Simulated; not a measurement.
# Monolayer MoS2 with one O in place of S in a 2 × 2 cell: what a tunnelling microscope would see, part 2 of 3

The task: relax monolayer MoS2 with one O in place of S in a 2 × 2 cell and compute the vacuum tail of its states by energy, as an STM tip samples it.

DFT PBE+D3(BJ), scalar-relativistic, plane waves, PAW. The steps go on from the part before.

**4. Relaxing the atoms**

The input, input.yaml:

```yaml
crystal:
  lattice:
    - [6.309198006, 0.0, 0.0]
    - [-3.154599003, 5.4639257507, 0.0]
    - [0.0, 0.0, 21.1353976646]
  atoms:
    - { symbol: S, position: [0.1666666667, 0.3333333333, 0.4258259127] }
    - { symbol: S, position: [0.1666666667, 0.8333333333, 0.4258259127] }
    - { symbol: S, position: [0.6666666667, 0.3333333333, 0.4258259127] }
    - { symbol: S, position: [0.6666666667, 0.8333333333, 0.4258259127] }
    - { symbol: Mo, position: [0.0, 0.0, 0.5] }
    - { symbol: Mo, position: [0.0, 0.5, 0.5] }
    - { symbol: Mo, position: [0.5, 0.0, 0.5] }
    - { symbol: Mo, position: [0.5, 0.5, 0.5] }
    - { symbol: O, position: [0.1666666667, 0.3333333333, 0.5741740873], spin: 1.0 }
    - { symbol: S, position: [0.1666666667, 0.8333333333, 0.5741740873] }
    - { symbol: S, position: [0.6666666667, 0.3333333333, 0.5741740873] }
    - { symbol: S, position: [0.6666666667, 0.8333333333, 0.5741740873] }
basis:
  ecutwfc: 420.0
  fft_grid_basis: typed
kpoints:
  mp_grid: { grid: [6, 6, 1] }
hamiltonian:
  xc: pbe
  dispersion: d3bj
  pseudopotentials: { kind: paw }
scf:
  occupations: { method: gaussian, width: 0.05 }
output:
  forces: true
  eigenvalues: true
  populations: true
efield:
  axis: 3
  dipole_correction: true
  ramp_width: 0.04
magnetization:
  spin_polarized: true
relax:
  adjacent_minimum: "off"
  f_tol: 0.04
  max_steps: 40
```

Command:

```sh
> dft run input.yaml --threads 4 --pin off --max-ram 8847MiB --backend cpu --events-out ev --progress --plain --runs-dir out
```

The program printed:

```text
Warning: RAYON_NUM_THREADS=4 ignored (pool sized by the plan → 4); use --threads N
Engine: dft, aarch64-unknown-linux-gnu
Pseudopotentials: kind: paw
Pseudopotential: S, paw, valence charge 6, recommended cutoff 420 eV (normal), S.paw
Pseudopotential: Mo, paw, valence charge 14, recommended cutoff 420 eV (normal), Mo.paw
Pseudopotential: O, paw, valence charge 6, recommended cutoff 420 eV (normal), O.paw
Functional definition: PBE
  parameter kappa = 0.804
  parameter beta = 0.06672455060314922
  exchange = pbe_x(kappa = kappa, mu = beta*pi^2/3)
  correlation = pbe_c(beta = beta)
Crystal: 12 atoms, lattice volume = 728.600 Å³
Basis set: ecut = 420 eV, 14255 PW (Γ), exchange–correlation on 90×90×288 points (8 copies of the dense FFT grid, shifted against one another)
Bands: 65, of which v1, the nominal top of the filled ones, is band 52 counted from 1 (51 counted from 0)
Symmetry: 6 space group operations
k-points: 7 of 36 (time reversal used)
Non-local potential: S, projectors of the file, l = 0: 2, l = 1: 2, l = 2: 2
Non-local potential: Mo, projectors of the file, l = 0: 3, l = 1: 2, l = 2: 2, l = 3: 1
Non-local potential: O, projectors of the file, l = 0: 2, l = 1: 2, l = 2: 1
PAW form: soft (Blöchl's): semilocal exchange-correlation on the pseudo side does not see the compensation charge
PAW one-centre angular grid: S, 110 points (default); XC on 64 Gauss nodes
PAW one-centre angular grid: Mo, 590 points (default); XC on 64 Gauss nodes
PAW one-centre angular grid: O, 110 points (default); XC on 64 Gauss nodes
Initial density: superposition of atomic densities (neutral atoms: chi_scale 0, normalization atom)
Starting moments: Σ|m| = 1 μB on 1 of 12 sites
Initial wavefunctions: pseudopotential atomic-orbital guess
Functional: x = pbe(κ = 0.804, μ = 0.2195149727645171), c = pbe(β = 0.06672455060314922)
SCF iter   1: F=—  HF=-26721.837210 eV  |F-HF|=—  |Δ(HF+E_count)|=         —  Δρ=2.81e-2 (↑2.48e-2 ↓2.81e-2)  dr2=2.95e1  dr2_m=3.83e-1  M=0.000 μB ∫|m|=0.511 μB  β_m=0.30  ethr=3.10e-3  p=-0.000 e·Å  D=-1.33e-7 V/Å  ΔV_dip=0.00 eV  dr2_dipole=2.92e-3  V_vac-E_F(+/−)=5.24/5.24 eV  ⟨swp⟩=8.2  Hψ=4335  notcnv=0
Mixer restart at iter 1: flushing history
efield: sawtooth ramp at fractional position 0.9800 (placed from the atoms, in the widest stretch of the axis that holds none; the zero of the levels goes with the place), width 0.0400; the density the first Hamiltonian is built on has a dipole p = -0.000 e·Å; the dipole correction subtracts the counter field D = -1.33e-7 V/Å, which shifts the + side's vacuum level by +0.00 eV against the − side's; the planar-averaged density in the ramp window peaks in size at 1.8e-6 e/Å³
preconditioner: auto → Resta (q_TF=auto, 1.972 Å⁻¹)  ε∞=2.9  [insulator: Δε(μ)=1.490 eV  Ē_g=8.495 eV  σ=0.050 eV  W_gap=1.00  n_scr=78 (ndim 8)  ℏωp=11.6 eV  f_vac=0.674  D(μ)=0.00/eV (n_scr^D=0)  ε∞_Penn≈2.9  vacuum switching on, ρ_ref=5.2e-3 e/Å³]
spin=Collinear: Resta preconditioning applied to the charge; magnetization (m = ρ↑ − ρ↓) channel mixes plain (no charge-response kernel on spin).
SCF iter   2: F=—  HF=-26717.870409 eV  |F-HF|=—  |Δ(HF+E_count)|=    3.97e0  Δρ=1.11e-2 (↑1.03e-2 ↓1.11e-2)  dr2=3.19e0  dr2_m=2.12e-1  M=0.000 μB ∫|m|=0.488 μB  β_m=0.30  ethr=3.10e-3  p=-0.016 e·Å  D=-3.99e-3 V/Å  ΔV_dip=0.08 eV  dr2_dipole=2.95e-2  V_vac-E_F(+/−)=6.30/6.21 eV  ⟨swp⟩=3.4  Hψ=1970  notcnv=0  defer=78  κ⁻¹=1.0e0(r=1)
SCF iter   3: F=—  HF=-26717.554187 eV  |F-HF|=—  |Δ(HF+E_count)|=   3.16e-1  Δρ=8.02e-3 (↑7.81e-3 ↓8.02e-3)  dr2=1.22e0  dr2_m=1.37e-1  M=0.000 μB ∫|m|=0.413 μB  β_m=0.30  ethr=3.06e-3  p=-0.066 e·Å  D=-1.63e-2 V/Å  ΔV_dip=0.34 eV  dr2_dipole=1.77e-4  V_vac-E_F(+/−)=6.12/5.78 eV  ⟨swp⟩=2.1  Hψ=1180  notcnv=0  defer=78  κ⁻¹=2.3e-2(r=2)
SCF iter   4: F=—  HF=-26717.415853 eV  |F-HF|=—  |Δ(HF+E_count)|=   1.38e-1  Δρ=4.04e-3 (↑4.04e-3 ↓3.56e-3)  dr2=1.65e-1  dr2_m=4.65e-2  M=0.000 μB ∫|m|=0.281 μB  β_m=0.30  ethr=1.17e-3  p=-0.074 e·Å  D=-1.83e-2 V/Å  ΔV_dip=0.39 eV  dr2_dipole=3.46e-3  V_vac-E_F(+/−)=5.81/5.42 eV  ⟨swp⟩=2.3  Hψ=1411  notcnv=0  defer=78
density mixer auto → msr1: gapped (density of states about μ 0.14 of a free-electron gas's, 78 screened modes)
SCF iter   5: F=—  HF=-26717.435442 eV  |F-HF|=—  |Δ(HF+E_count)|=         —  Δρ=2.98e-3 (↑2.98e-3 ↓2.40e-3)  dr2=5.00e-2  dr2_m=3.44e-2  M=0.000 μB ∫|m|=0.149 μB  β_m=0.30  ethr=1.58e-4  p=-0.095 e·Å  D=-2.35e-2 V/Å  ΔV_dip=0.50 eV  dr2_dipole=1.04e-4  V_vac-E_F(+/−)=5.72/5.22 eV  ⟨swp⟩=2.6  Hψ=1533  notcnv=0  defer=78
SCF iter   6: F=—  HF=-26717.426063 eV  |F-HF|=—  |Δ(HF+E_count)|=   9.38e-3  Δρ=1.91e-3 (↑1.91e-3 ↓1.49e-3)  dr2=1.68e-2  dr2_m=1.53e-2  M=0.000 μB ∫|m|=0.121 μB  β_m=0.53  ethr=4.80e-5  p=-0.096 e·Å  D=-2.39e-2 V/Å  ΔV_dip=0.50 eV  dr2_dipole=1.69e-4  V_vac-E_F(+/−)=5.69/5.18 eV  ⟨swp⟩=1.9  Hψ=1123  notcnv=0  defer=78
SCF iter   7: F=—  HF=-26717.426659 eV  |F-HF|=—  |Δ(HF+E_count)|=   5.96e-4  Δρ=6.92e-4 (↑5.95e-4 ↓6.92e-4)  dr2=1.55e-2  dr2_m=1.58e-3  M=0.000 μB ∫|m|=0.055 μB  β_m=0.46  ethr=1.61e-5  p=-0.085 e·Å  D=-2.12e-2 V/Å  ΔV_dip=0.45 eV  dr2_dipole=8.56e-4  V_vac-E_F(+/−)=5.60/5.15 eV  ⟨swp⟩=2.0  Hψ=1485  notcnv=0  defer=78
SCF iter   8: F=—  HF=-26717.425200 eV  |F-HF|=—  |Δ(HF+E_count)|=   1.46e-3  Δρ=4.25e-4 (↑4.25e-4 ↓4.03e-4)  dr2=1.49e-3  dr2_m=7.90e-4  M=0.000 μB ∫|m|=0.044 μB  β_m=0.73  ethr=1.49e-5  p=-0.093 e·Å  D=-2.31e-2 V/Å  ΔV_dip=0.49 eV  dr2_dipole=1.86e-5  V_vac-E_F(+/−)=5.61/5.12 eV  ⟨swp⟩=1.9  Hψ=1148  notcnv=0  defer=78
SCF iter   9: F=—  HF=-26717.425468 eV  |F-HF|=—  |Δ(HF+E_count)|=   2.68e-4  Δρ=1.96e-4 (↑1.96e-4 ↓1.62e-4)  dr2=1.10e-3  dr2_m=1.10e-5  M=0.000 μB ∫|m|=0.006 μB  β_m=0.62  ethr=1.43e-6  p=-0.090 e·Å  D=-2.24e-2 V/Å  ΔV_dip=0.47 eV  dr2_dipole=7.31e-10  V_vac-E_F(+/−)=5.58/5.10 eV  ⟨swp⟩=2.9  Hψ=1785  notcnv=0  defer=78
SCF iter  10: F=—  HF=-26717.425633 eV  |F-HF|=—  |Δ(HF+E_count)|=   1.65e-4  Δρ=5.32e-5 (↑4.21e-5 ↓5.32e-5)  dr2=9.80e-5  dr2_m=3.65e-6  M=0.000 μB ∫|m|=0.004 μB  β_m=0.64  ethr=1.05e-6  p=-0.090 e·Å  D=-2.23e-2 V/Å  ΔV_dip=0.47 eV  dr2_dipole=4.06e-6  V_vac-E_F(+/−)=5.57/5.10 eV  ⟨swp⟩=2.0  Hψ=1410  notcnv=0  defer=78
SCF iter  11: F=—  HF=-26717.425638 eV  |F-HF|=—  |Δ(HF+E_count)|=   5.61e-6  Δρ=2.15e-5 (↑1.94e-5 ↓2.15e-5)  dr2=1.49e-5  dr2_m=9.24e-7  M=0.000 μB ∫|m|=0.004 μB  β_m=0.62  ethr=9.43e-8  p=-0.090 e·Å  D=-2.25e-2 V/Å  ΔV_dip=0.47 eV  dr2_dipole=1.47e-11  V_vac-E_F(+/−)=5.58/5.11 eV  ⟨swp⟩=2.2  Hψ=1432  notcnv=0  defer=78
iter 12 did not close the SCF: its close was put off for a magnetic moment that had not settled (scf_convergence_deferred on its scf_iter line)
SCF iter  12: F=-26717.425625 eV  HF=-26717.425642 eV  |F-HF|=1.75e-5  |Δ(HF+E_count)|=   3.95e-6  Δρ=2.40e-5 (↑1.62e-5 ↓2.40e-5)  dr2=1.89e-5  dr2_m=4.51e-7  M=0.000 μB ∫|m|=0.003 μB  β_m=0.63  ethr=1.44e-8  p=-0.090 e·Å  D=-2.25e-2 V/Å  ΔV_dip=0.47 eV  dr2_dipole=3.36e-7  V_vac-E_F(+/−)=5.58/5.10 eV  ⟨swp⟩=11.4  Hψ=4566  notcnv=0
iter 13 did not close the SCF: its close was put off for a magnetic moment that had not settled (scf_convergence_deferred on its scf_iter line)
SCF iter  13: F=-26717.425641 eV  HF=-26717.425641 eV  |F-HF|=4.33e-7  |Δ(HF+E_count)|=   1.41e-6  Δρ=7.87e-6 (↑7.87e-6 ↓4.62e-6)  dr2=6.19e-7  dr2_m=1.33e-7  M=0.000 μB ∫|m|=0.002 μB  β_m=0.77  ethr=1.44e-8  p=-0.091 e·Å  D=-2.25e-2 V/Å  ΔV_dip=0.48 eV  dr2_dipole=1.78e-8  V_vac-E_F(+/−)=5.58/5.10 eV  ⟨swp⟩=3.1  Hψ=2877  notcnv=0
SCF iter  14: F=-26717.425641 eV  HF=-26717.425641 eV  |F-HF|=6.64e-7  |Δ(HF+E_count)|=   1.86e-7  Δρ=4.05e-6 (↑4.05e-6 ↓1.64e-6)  dr2=6.67e-7  dr2_m=1.52e-8  M=0.000 μB ∫|m|=0.001 μB  ethr=5.95e-10  p=-0.090 e·Å  D=-2.25e-2 V/Å  ΔV_dip=0.47 eV  dr2_dipole=5.04e-8  V_vac-E_F(+/−)=5.58/5.11 eV  ⟨swp⟩=1.3  Hψ=2400  notcnv=0
WARN: the starting moments were not kept: the SCF closed with an absolute magnetisation of 5.1e-4 μB, where they sum to 1 μB in size (1 site). That is at most 0.1 of that sum. Measured as dr2_m measures the in/out step, that magnetisation stands 1.3e-8 eV from none, at or under the dr2_threshold of 4.0e-5 eV: it is no larger than a step whose dr2_m would equal this threshold. The system may hold no moment; this SCF shows only that its start led to no more than that. To try another start: raise the starting moments (crystal.atoms[].spin, magnetization.per_species, magnetization.initial_magnetization, or on a non-collinear deck that types none of these the spinor_matrix: blocks that start its atoms; where the total moment is fixed, keep their sum and leave initial_magnetization as it is; typed ones take the place of any that the run laid by itself, positive ones on a crystal's lanthanoids without a Hubbard term where scf.initial_density.shell_occupations: [] is typed) or, if the notice of its spin-set hold's release reads "site moments contracting" or "site moments show no strong build", lengthen the hold (scf.mixing.spin_hold: { on: { confirm: 4 } }). Each may lead to a state that holds a moment. A second SCF, from the converged charge density, with the starting moments and any scf.initial_density.shell_occupations laid on it anew, would have followed, and was not run: the deck does not ask for one (magnetization.retry_lost_moments is false, the default). To let it run, set magnetization.retry_lost_moments: true and run the deck again, where that key's refused combinations let it; where memory then withholds it, that run's warning says so.
SCF 1 converged in 14 iterations: F = -26717.425641 eV  dr2 = 6.67e-7
relax step   1: F+E_penalty+E_count = -26717.42564051 eV  Δ(F+E_penalty+E_count) = +0.000e0 eV  max|allowed force component| = 4.441e0 eV/Å  Δτ_max = 0.0000 Å  (14 SCF iters, dr2 threshold 4.00e-5 eV, accepted)
[... 23 lines left out ...]
relax step   2: F+E_penalty+E_count = -26718.42478658 eV  Δ(F+E_penalty+E_count) = -9.991e-1 eV  max|allowed force component| = 2.856e0 eV/Å  Δτ_max = 0.1950 Å  (10 SCF iters, dr2 threshold 1.00e-4 eV, accepted)
[... 19 lines left out ...]
relax step   3: F+E_penalty+E_count = -26718.81667873 eV  Δ(F+E_penalty+E_count) = -3.919e-1 eV  max|allowed force component| = 3.971e-1 eV/Å  Δτ_max = 0.1964 Å  (10 SCF iters, dr2 threshold 1.00e-4 eV, accepted)
[... 17 lines left out ...]
relax step   4: F+E_penalty+E_count = -26718.84763629 eV  Δ(F+E_penalty+E_count) = -3.096e-2 eV  max|allowed force component| = 1.905e-1 eV/Å  Δτ_max = 0.0513 Å  (9 SCF iters, dr2 threshold 9.85e-6 eV, accepted)
[... 14 lines left out ...]
relax step   5: F+E_penalty+E_count = -26718.85023672 eV  Δ(F+E_penalty+E_count) = -2.600e-3 eV  max|allowed force component| = 8.870e-3 eV/Å  Δτ_max = 0.0070 Å  (7 SCF iters, dr2 threshold 2.27e-6 eV, accepted)
[... 13 lines left out ...]
relax step   6: F+E_penalty+E_count = -26718.85023675 eV  Δ(F+E_penalty+E_count) = -2.249e-8 eV  max|allowed force component| = 8.852e-3 eV/Å  Δτ_max = 0.0000 Å  (4 SCF iters, accepted)
SCF converged after 4 iterations
Stability not checked: this state was not tested for a lower state beside it, because the mixer in use, unlike msr1, does not test its closes by its own steps (another_mixer; see scf.mixing.algorithm and scf.lower_state_search)
Magnetization: 0.0000 μB (52.0000 up, 52.0000 down)
Absolute magnetization: 0.0000 μB (∫|ρ↑−ρ↓|, with the PAW one-centre terms)
Spin contamination: 0.0000 ħ² per cell (⟨S²⟩ above its minimum at these occupations)
Per-site moments (μB) at R_I (Å): [(5.001173044395693e-7, 0.9958098885241728), (5.3178051300980195e-8, 0.9898286064391247), (5.3178051344095886e-8, 0.9898286064391243), (5.317805129320506e-8, 0.9898286064391247), (-8.650531704268068e-7, 0.8569133546431981), (-8.650531704154356e-7, 0.8569133546431977), (1.5189348838235337e-6, 0.9918918142850863), (-8.650531704206376e-7, 0.8569133546431978), (1.2664534925633552e-6, 0.8569133546431977), (9.854944144373865e-8, 0.9918918142850865), (9.85494415503943e-8, 0.9918918142850863), (9.85494414831521e-8, 0.9918918142850868)]
Free energy (F): -26718.850237 eV
Harris-Foulkes:  -26718.850237 eV  (|F-HF|=4.37e-11)
Internal energy: -26718.850237 eV  (E = F + TS)
E sigma→0 (E₀):  -26718.850237 eV
Fermi energy:    -0.480070 eV
Dipole field:    D = -0.011553 V/Å  (p = -0.046518 e·Å, saw-weighted, corrected)
Work function:   Φ+ = 5.1936 eV   Φ− = 4.9495 eV
Levels:          The Fermi level and band energies are counted from a zero that moves with the ramp; work functions are not
--- Per-component energies (eV) ---
  E_band       = -1854.570595
  E_kinetic    = 2684.464627
  E_local      = -71240.379801  (includes V_loc(G=0)·N_el)
  E_nonlocal   = 815.014617
  E_hartree    = 34075.712436
  E_xc         = -1487.596948
  E_vxc        = -1622.426305  (∫ρ·V_xc dr)
  E_paw        = -17162.770702  (= ΣΔE_a)
  E_vpaw       = -642.684092  (= ΣTr[D̂ρ^β])
  E_aug_tail   = 0.002587  (compensation charges beyond the density's cutoff)
  E_efield     = 0.000269  (sawtooth field / dipole correction)
  E_vefield    = 0.014882  (∫n·V_field dr)
  E_ewald      = 25600.177229
  E_disp       = -3.474549  (pairwise vdW)
  E_smearing   = -0.000000  (= −TS)
  E_closure    = -0.000000  (closes the sum)
  Σ components = -26718.850237   (vs F -26718.850237, Δ=0.00e0)
--- Forces (eV/Å), atoms counted from 1 ---
  atom   1  S      0.00000000    -0.00000000    -0.00203530
  atom   2  S     -0.00624376    -0.00360484     0.00270745
  atom   3  S      0.00000000     0.00720968     0.00270745
  atom   4  S      0.00624376    -0.00360484     0.00270745
  atom   5  Mo    -0.00000000    -0.00464849     0.00070698
  atom   6  Mo    -0.00402571     0.00232424     0.00070698
  atom   7  Mo     0.00000000    -0.00000000     0.00885227
  atom   8  Mo     0.00402571     0.00232424     0.00070698
  atom   9  O      0.00000000    -0.00000000    -0.00156592
  atom  10  S      0.00297773     0.00171920    -0.00516335
  atom  11  S      0.00000000    -0.00343839    -0.00516335
  atom  12  S     -0.00297773     0.00171920    -0.00516335
  max |Σ_I F_I| component: 4.29e-6 eV/Å
--- Band table (eV; the first three rows and the last of 14) ---
  k-point 0 ↑: bands = ["-62.4404", "-62.4040", "-62.4040", "-62.2389", "-36.8424", "-36.6997", "-36.6997", "-36.5426", "-36.4801", "-36.4801", "-36.4226", "-36.4206", "-36.4206", "-36.3480", "-36.2696", "-36.2696", "-19.6141", "-15.3136", "-14.1035", "-13.6717", "-13.6717", "-13.5764", "-13.3670", "-13.3670", "-7.3120", "-7.1952", "-7.1952", "-7.1127", "-6.2857", "-6.2857", "-6.2011", "-5.8327", "-5.4442", "-5.4442", "-5.3009", "-5.3009", "-4.5185", "-4.1476", "-4.1476", "-3.4778", "-3.2071", "-3.2037", "-3.2037", "-3.1737", "-3.1737", "-2.4943", "-2.4943", "-2.4024", "-2.1156", "-1.9661", "-1.9661", "-1.0985", "0.8045", "0.8045", "0.9564", "1.1685", "1.1685", "1.2875", "1.3534", "1.3534", "1.5657", "1.5657", "2.0981", "2.5414", "2.5414"]
[... 3 lines left out ...]
--- Relaxed structure (6 steps of the walk, 6 accepted, 0 SCFs on fresh bases) ---
  F+E_penalty+E_count = -26718.85023675 eV   max|allowed force component| = 8.852e-3 eV/Å
  atoms:
    - { symbol: S, position: [0.16666666666666663, 0.33333333333333326, 0.42377430483775863] }
    - { symbol: S, position: [0.1626401521172287, 0.8313200760586142, 0.42881687054956064] }
    - { symbol: S, position: [0.6686799239413856, 0.33735984788277124, 0.42881687054956064] }
    - { symbol: S, position: [0.6686799239413855, 0.8313200760586142, 0.42881687054956064] }
    - { symbol: Mo, position: [0.005162948403174091, 0.010325896806348107, 0.5017056664964978] }
    - { symbol: Mo, position: [0.0051629484031740225, 0.4948370515968257, 0.5017056664964978] }
    - { symbol: Mo, position: [0.49999999999999994, -4.305638570030978e-17, 0.5022263491008042] }
    - { symbol: Mo, position: [0.4896741031936518, 0.4948370515968257, 0.5017056664964978] }
    - { symbol: O, position: [0.16666666666666663, 0.33333333333333326, 0.5535488546401441] }
    - { symbol: S, position: [0.16595300900658622, 0.8329765045032931, 0.5762942934277059] }
    - { symbol: S, position: [0.6670234954967068, 0.3340469909934136, 0.5762942934277059] }
    - { symbol: S, position: [0.6670234954967068, 0.8329765045032931, 0.5762942934277059] }
--- Löwdin populations: 12 sites ---
  site symbol       q [e]    m [muB]
     0      S      6.0793     0.0000
     1      S      6.0526     0.0000
     2      S      6.0526     0.0000
     3      S      6.0526     0.0000
     4     Mo     13.5106    -0.0000
     5     Mo     13.5106    -0.0000
     6     Mo     13.6772     0.0000
     7     Mo     13.5106    -0.0000
     8      O      6.5557     0.0000
     9      S      6.0694     0.0000
    10      S      6.0694     0.0000
    11      S      6.0694     0.0000
  spilling = 0.007595 (of n_electrons = 104.000000)
```

It took 1.9 min on 4 threads of Arm Neoverse V2, shared host; peak memory 1.6 GiB.

Relaxation path:

```
step  energy from step 1 (eV/cell)  largest force component (eV/Å)
   1                        0.0000                          4.4409
   2                       -0.9991                          2.8559
   3                       -1.3910                          0.3971
   4                       -1.4220                          0.1905
   5                       -1.4246                          0.0089
   6                       -1.4246                          0.0089
```

Step 1 is the start.

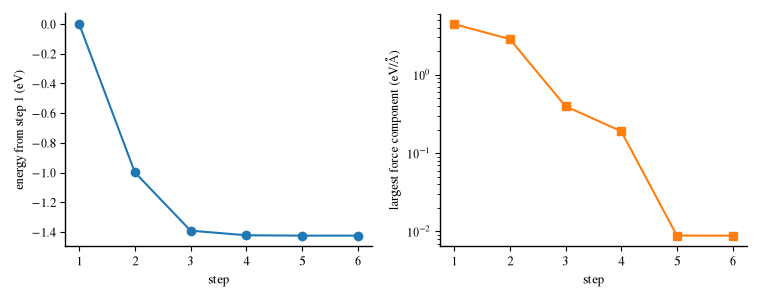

Energy and largest force along the relaxation.

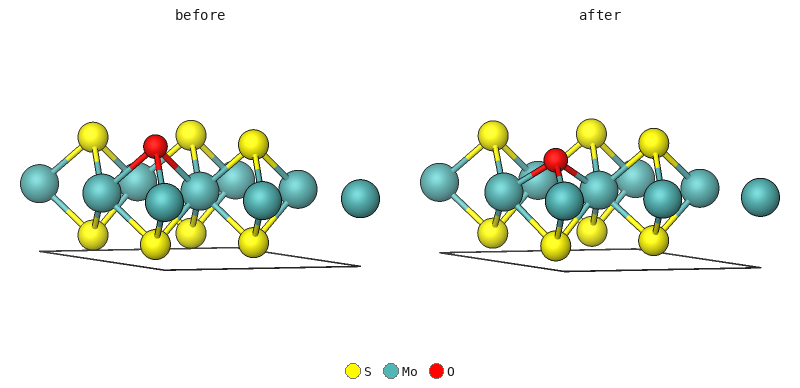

Before and after, at one scale.

Read from this run: gap on the mesh 1.24 eV; dipole along +c -0.047 e·Å per cell.

(Part 2 of 3 ends here.)
